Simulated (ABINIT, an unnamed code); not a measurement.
WS2 (Tungstenite), treated twice.

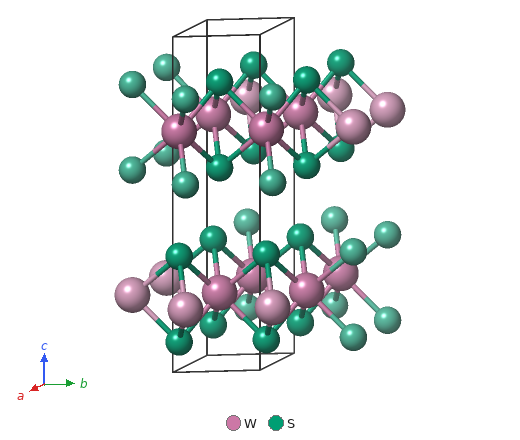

The structure (tungsten pink, sulfur teal). 2×2×1 cells are drawn. Some periodic images of atoms are drawn too.

```xyz
6
Lattice="3.1532 0.0000 0.0000 -1.5766 2.7308 0.0000 0.0000 0.0000 12.3230" Properties=species:S:1:pos:R:3 pbc="T T T"
W     0.0000    1.8205    3.0808
W     1.5766    0.9103    9.2423
S     0.0000    1.8205    7.6711
S     1.5766    0.9103    1.5096
S     0.0000    1.8205   10.8134
S     1.5766    0.9103    4.6519
```

The cell and positions come from the Crystallography Open Database and are kept as given unless a step says otherwise. Spin-orbit coupling is left out unless a run names it.

The first (ABINIT, G0W0 on PBE, norm-conserving files, 6×6×1 mesh, 303 bands, screening to 176.9 eV, Godby-Needs plasmon pole) moved the gap on the mesh from 0.98 eV to 1.32 eV.

What gap does the second give (ABINIT, one-shot COHSEX on PBE, norm-conserving files, 6×6×1 mesh, 303 bands, screening to 176.9 eV, static)?

1.64 eV, that is +0.31 eV from the first. The static limit lacks the factor Z and usually overshoots.

In the one-shot COHSEX run levels were corrected at 3 k points alone, so a gap called «on the mesh» is the least over those, and an edge elsewhere would be missed.

The 6×6×1 mesh is coarse for this cell, which bears on the long-range parts of exchange and screening.

Measured cost of this study's runs, whether or not they are used above (ABINIT, PBE, WS2, 6 atoms, cutoff 31 Ha), all on 8 MPI ranks of Arm Neoverse V2, shared host:

| run | k-mesh | bands | screening cutoff | frequencies | wall time |
| --- | --- | --- | --- | --- | --- |
| SCF | 6×6×2 | – | – | – | 21 s |
| states at fixed density | 6×6×1 | 715 | – | – | 2.3 min |
| screening | 6×6×1 | 303 | 6.5 Ha | plasmon pole | 3 min |
| G0W0 self-energy | 6×6×1 | 303 | 6.5 Ha | plasmon pole | 77 s |
| one-shot COHSEX self-energy | 6×6×1 | 303 | 6.5 Ha | – | 4.7 s |

Each time is that of one step. Some steps read the files of earlier runs, which need not all be listed here.

[Paths, hosts, dates, memory and timing lines, banners, echoed tables and standing remarks are left out of the program output.]

[Logs are printed without paths, hosts, clocks, repeated set-up lines and the standing remarks that a program may print on its own settings, such as how far it seeks lower states.]

[Runs of the session that timed out or met a known fault of the program may be left out.]

[Hosts, paths, dates, database ids (printed as entryN), source tags and the programs' standing remarks are cut or masked in the printed files.]

[G0W0 gaps are taken among the corrected bands and points alone; a level outside them can change the order at an edge.]

[Where the unnamed code stands beside ABINIT at settings called matched, ABINIT's density can come from a denser mesh and the files from another edition; pairs whose starting gaps differed by over 0.03 eV were left out, so agreement reads better than it is.]
